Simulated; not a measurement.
## Run report: Ca$_{2}$Sb, single-point calculation

System: Ca$_{2}$Sb (6 atoms in the cell).
Method: DFT, PBE, plane waves, PAW, no spin polarisation.

The structure derives from an entry of the Crystallography Open Database. Figures and captions count atoms from 1; the log counts them from 0 in places.

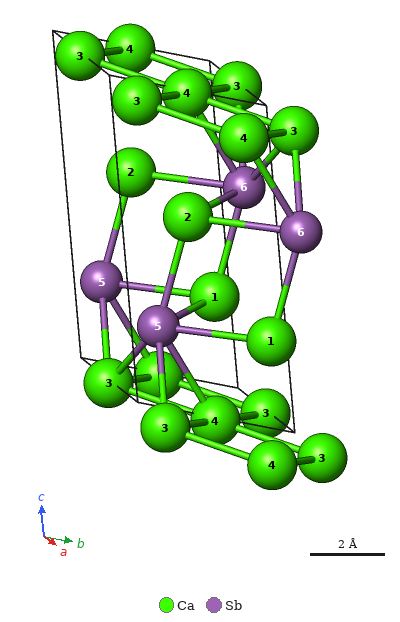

*The structure (ball-and-stick view of the reduced cell, repeated 2 × 1 × 1, seen slightly off an axis; atoms are numbered from 1 in the order of the input). An atom can appear more than once, as a periodic image.*

Input file:
```yaml
crystal:
  lattice:
    - [-2.337240906012, 2.337240906012, 8.249499480359]
    - [2.337240906012, -2.337240906012, 8.249499480359]
    - [2.337240906012, 2.337240906012, -8.249499480359]
  atoms:
    - { symbol: Ca, position: [0.6698633771428, 0.6698633771428, 1.043548037367e-17] }
    - { symbol: Ca, position: [0.3198700562856, 0.3198700562856, -1.531596334328e-18] }
    - { symbol: Ca, position: [0.4947833366055, -0.005216663394517, 0.5] }
    - { symbol: Ca, position: [-0.005216663394517, 0.4947833366055, 0.5] }
    - { symbol: Sb, position: [0.1310646365688, 0.1310646365688, -3.051123991227e-19] }
    - { symbol: Sb, position: [0.8585352567919, 0.8585352567919, 5.519278857499e-18] }
basis:
  ecutwfc: "200 eV"
  ecutrho_ratio: 4
  precision: f64
kpoints:
  mp_grid: { grid: [8, 8, 8] }
hamiltonian:
  xc: pbe
scf:
  occupations: { method: gaussian, width: 0.001 }
  eigensolver: { kind: davidson }
output:
  forces: true
  stress: true
```

Hardware: 4 threads of Arm Neoverse V1, 24 GiB of memory available, shared host.

Run as:
```bash
dft run input.yaml --threads 4 --pin off --max-ram 8192MiB --backend cpu --events-out ev --progress --plain --runs-dir out
```

The program's output:
```
Warning: basis.ecutwfc = 200 eV is below the records' recommended 420 eV, and the density's cutoff is lower with it unless basis.ecutrho_ratio is high enough to keep the records' density cutoff: compare with a run at a higher cutoff
Warning: basis.ecutrho_ratio = 4 (ecutrho = 800 eV) is below the records' recommended 1680 eV
basis.fft_grid_basis auto: the FFT boxes are laid along the combinations [[1, 0, 1], [0, 1, 1], [0, 0, 1]] of the cell's own vectors, 4.674, 4.674 and 8.887 Å long. The dense box has 24×24×45 points. Along the cell's own vectors, as sized, it would have 45×45×45, 3.52 times as many. Of the 8 symmetry operations that the crystal satisfies within crystal.symmetry.tolerance (time reversal apart; of a slab, those that keep its plane) the dense box along the cell's own vectors carries 8, and the one as laid loses 6 of those. basis.fft_grid_basis: typed keeps the cell's own vectors: state it where this run's energies or levels are differenced outside the engine with another run's, or held beside a run that keeps those vectors.
Engine: dft, aarch64-unknown-linux-gnu
Pseudopotentials: kind: paw
Pseudopotential: Ca, paw, valence charge 10, recommended cutoff 420 eV (normal), Ca.paw
Pseudopotential: Sb, paw, valence charge 15, recommended cutoff 420 eV (normal), Sb.paw
Functional definition: PBE
  parameter kappa = 0.804
  parameter beta = 0.06672455060314922
  exchange = pbe_x(kappa = kappa, mu = beta*pi^2/3)
  correlation = pbe_c(beta = beta)
Crystal: 6 atoms, lattice volume = 180.258 Å³
Basis set: ecut = 200 eV, 1175 PW (Γ), FFT grids on a1+a3, a2+a3, a3, exchange–correlation on 48×48×90 points (8 copies of the dense FFT grid, shifted against one another)
Bands: 41, of which v1, the nominal top of the filled ones, is band 35 counted from 1 (34 counted from 0)
Symmetry: 8 space group operations
Space group: I4mm (ITA 107), of the structure as read, at distance tolerance 5.6e-5 Å
k-points: 59 of 512 (time reversal used)
Non-local potential: Ca, projectors of the file, l = 0: 3, l = 1: 2, l = 2: 2
Non-local potential: Sb, projectors of the file, l = 0: 2, l = 1: 2, l = 2: 2, l = 3: 2
PAW form: soft (Blöchl's): semilocal exchange-correlation on the pseudo side does not see the compensation charge
PAW one-centre angular grid: Ca, 110 points (default); XC on 64 Gauss nodes
PAW one-centre angular grid: Sb, 590 points (default); XC on 64 Gauss nodes
Initial density: superposition of atomic densities (neutral atoms: chi_scale 0, normalization atom), corrected by the library's trained network
Initial wavefunctions: pseudopotential atomic-orbital guess
Functional: x = pbe(κ = 0.804, μ = 0.2195149727645171), c = pbe(β = 0.06672455060314922)
SCF iter   1: F=—  HF=-20217.108208 eV  |F-HF|=—  |Δ(HF+E_count)|=         —  Δρ=5.12e-2  dr2=2.09e0  ethr=1.77e-3  ⟨swp⟩=16.6  Hψ=12534  notcnv=1
preconditioner: auto → Resta (q_TF=auto, 2.330 Å⁻¹)  ε∞=5.9  [insulator: Δε(μ)=0.011 eV  Ē_g=5.315 eV  σ=0.001 eV  W_gap=0.53  n_scr=34 (ndim 8)  ℏωp=11.7 eV  f_vac=0.000  D(μ)=21.26/eV (n_scr^D=312)  ε∞_Penn≈5.9]
SCF iter   2: F=—  HF=-20215.818598 eV  |F-HF|=—  |Δ(HF+E_count)|=    1.29e0  Δρ=2.15e-2  dr2=3.10e-1  ethr=1.77e-3  ⟨swp⟩=3.4  Hψ=5994  notcnv=0  defer=1
iter 3 solved again at ethr=1.01e-5 eV; its pass at ethr=4.43e-4 eV (dr2=7.07e-3 eV) is discarded
SCF iter   3: F=—  HF=-20215.666167 eV  |F-HF|=—  |Δ(HF+E_count)|=   1.52e-1  Δρ=3.22e-3  dr2=6.84e-3  ethr=1.01e-5  ⟨swp⟩=6.5  Hψ=12568  notcnv=0  defer=93
SCF iter   4: F=—  HF=-20215.666942 eV  |F-HF|=—  |Δ(HF+E_count)|=   7.75e-4  Δρ=4.00e-4  dr2=3.70e-4  ethr=9.77e-6  ⟨swp⟩=4.7  Hψ=6030  notcnv=0  defer=4
automatic band count: iteration 4 solves 40 bands in place of 41: the levels show a gap, and the empty bands left out lie too high to hold charge; the band table lists the bands solved (type scf.n_extra_bands for more)
SCF iter   5: F=—  HF=-20215.667058 eV  |F-HF|=—  |Δ(HF+E_count)|=   1.16e-4  Δρ=1.52e-4  dr2=5.94e-5  ethr=5.29e-7  ⟨swp⟩=5.2  Hψ=5867  notcnv=0  defer=15
SCF iter   6: F=—  HF=-20215.666946 eV  |F-HF|=—  |Δ(HF+E_count)|=   1.11e-4  Δρ=3.97e-5  dr2=5.76e-6  ethr=8.49e-8  ⟨swp⟩=4.7  Hψ=5735  notcnv=0  defer=24
SCF iter   7: F=—  HF=-20215.666948 eV  |F-HF|=—  |Δ(HF+E_count)|=   1.46e-6  Δρ=9.07e-6  dr2=2.53e-7  ethr=8.23e-9  ⟨swp⟩=4.2  Hψ=5361  notcnv=0  defer=17
SCF iter   8: F=-20215.666948 eV  HF=-20215.666948 eV  |F-HF|=5.20e-9  |Δ(HF+E_count)|=   1.07e-7  Δρ=2.22e-6  dr2=1.94e-8  ethr=3.61e-10  ⟨swp⟩=4.6  Hψ=5466  notcnv=0  defer=4
SCF 1 converged in 8 iterations: F = -20215.666948 eV  dr2 = 1.94e-8
  Residual-converged pass: ⟨swp⟩=3.1  Hψ=4825  notcnv=0  max |occ|·‖R‖ = 8.9e-6 eV (tolerance 9.0e-6 eV)  dr2=1.96e-8  dr2_onsite=1.25e-9  max |Δocc| = 9.5e-43
  greatest PAW one-centre occupation: 1.067 electrons in one spin orbital (limit 2), on the Sb atom at site 5 (counted from 0), in its partial waves of l = 2
```

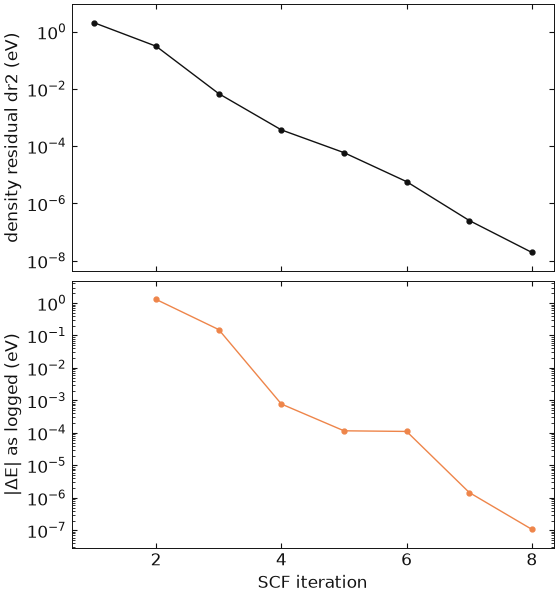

*Convergence of the self-consistent field: density residual dr2 and size of the energy change against the SCF iteration.*

The residual falls at every step.

```
SCF converged after 8 iterations
Free energy (F): -20215.666948 eV
Harris-Foulkes:  -20215.666948 eV  (|F-HF|=5.20e-9)
Internal energy: -20215.666941 eV  (E = F + TS)
E sigma→0 (E₀):  -20215.666945 eV
Entropy (-TS):   -0.000007 eV (-0.001 meV/atom)
Fermi energy:    8.392165 eV
--- Per-component energies (eV) ---
  E_band       = -952.980491
  E_kinetic    = 1599.264900
  E_local      = -6331.516761  (includes V_loc(G=0)·N_el)
  E_nonlocal   = 910.105481
  E_hartree    = 2494.607605
  E_xc         = -840.265919
  E_vxc        = -895.702286  (∫ρ·V_xc dr)
  E_paw        = -12555.834904  (= ΣΔE_a)
  E_vpaw       = -1224.347035  (= ΣTr[D̂ρ^β])
  E_aug_tail   = -0.000187  (compensation charges beyond the density's cutoff)
  E_ewald      = -5492.027157
  E_smearing   = -0.000007  (= −TS)
  E_closure    = -0.000000  (closes the sum)
  Σ components = -20215.666948   (vs F -20215.666948, Δ=0.00e0)
--- Forces (eV/Å), atoms counted from 1 ---
  atom   1  Ca     0.00000000     0.00000000    -0.18979234
  atom   2  Ca    -0.00000000     0.00000000     0.17811774
  atom   3  Ca     0.00000000    -0.00000000     0.00366858
  atom   4  Ca    -0.00000000    -0.00000000     0.00366858
  atom   5  Sb    -0.00000000    -0.00000000     0.08766623
  atom   6  Sb     0.00000000     0.00000000    -0.08329549
  max |Σ_I F_I| component: 3.33e-5 eV/Å
--- Stress (GPa, compression-positive) ---
        2.344508       0.000000      -0.000000
        0.000000       2.344508      -0.000000
       -0.000000      -0.000000       3.567762
  P = ⅓ Tr σ = 2.7523 GPa (27.523 kbar)
```

Key numbers:

- outcome: converged
- space group (tolerance 0.01 Å): I4/mmm (139)
- electrons treated: 70
- free energy: −20215.6669 eV
- Fermi energy: 8.392 eV
- pressure: 2.75 GPa
- largest force (length of the vector): 0.190 eV/Å
- wall time: 6.8 s (CPU time 27 s)
- peak memory: 0.37 GiB

Remarks:

Settings chosen away from the usual ones: scf.occupations.method = "gaussian", scf.occupations.width = 0.001, scf.eigensolver.kind = "davidson", basis.precision = "f64", basis.ecutwfc = "200 eV". These settings are looser than, or depart from, a standard set-up, so the numbers are not reference values for this system. Warnings of the run: the cutoff is below the recommended one.
